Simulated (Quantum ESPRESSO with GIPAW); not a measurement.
# Reading a static ⁷⁷Se powder pattern: SeF₄

SeF₄ (space group P2₁2₁2₁, No. 19). The magnetic shielding tensors come from a GIPAW calculation (PBEsol, Quantum ESPRESSO), after the atoms had been relaxed in the given cell. The plot shows what the Se site would give in a powder that doesn't spin, from the shielding tensor alone; couplings to other nuclei are left out, and 8.5 ppm of broadening is added. No reference line is used, so all values count from the isotropic shift.

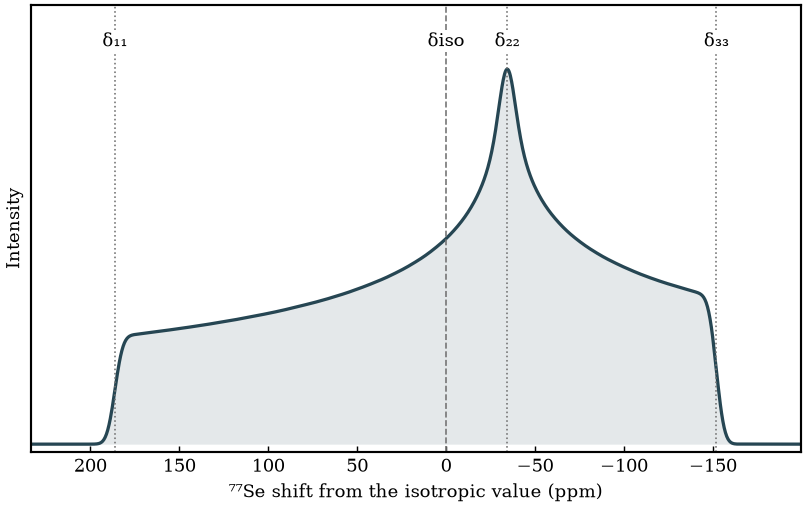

Each Se atom has four F at 1.72 to 1.87 Å. The pattern's two ends give δ₁₁ = 186.2 ppm and δ₃₃ = −151.9 ppm, its peak δ₂₂ = −34.3 ppm. The span is 338.1 ppm and the skew −0.30. Fast spinning at the magic angle would gather all this into one line at zero, the mean of the three. The run says nothing on whether this crystal structure is the stable one.

Measured cost of this study's runs, whether or not they are used above (PBEsol, SeF4, 20 atoms, k-mesh 4×3×2, cutoff 65 Ry), all on 4 MPI ranks of Arm Neoverse V1, shared host:

| program | run | wall time |
| --- | --- | --- |
| Quantum ESPRESSO's pw.x | SCF | 93 s |
| Quantum ESPRESSO's gipaw.x | NMR shieldings | 28 min |

Each time is that of one step. Some steps read the files of earlier runs, which need not all be listed here.

[This study's Quantum ESPRESSO runs used a patched development version (8.0dev).]
